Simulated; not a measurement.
# H on the O site in HfO₂: how the atoms around it move

H on the O site in HfO₂, a crystal with space group P2₁/c: charge state −1, in a supercell of 96 atoms. The atoms were relaxed with r²SCAN.

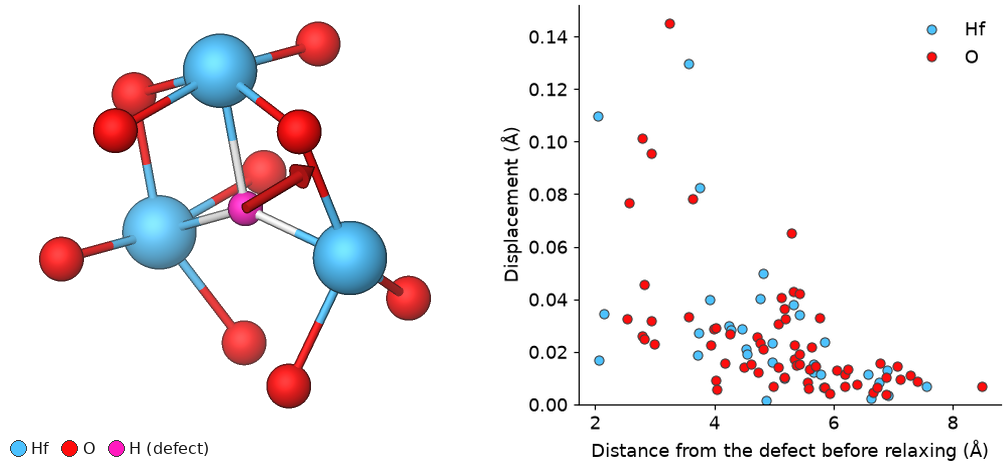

Left: the surroundings of the defect before relaxing, with arrows 3 times as long as the displacements. Right: how far each other atom moves.

The nearest neighbours of the H atom are three Hf. Some of them move toward it and others away: Hf from 2.04–2.14 Å to 2.02–2.15 Å. H itself leaves the site's centre by 0.50 Å. The largest displacement of another atom is 0.14 Å; beyond 5.1 Å, half the shortest distance between a defect and its periodic image, no atom moves by more than 0.07 Å.

Cost of the run (relaxation of atoms, r2SCAN, Hf32HO63, 96 atoms, charge -1, k-mesh 1×1×1, cutoff 500 eV): 32 s of wall time on 1 × NVIDIA H100 80GB HBM3 with 5 threads of AMD EPYC 7R13 (Zen 3), shared host.
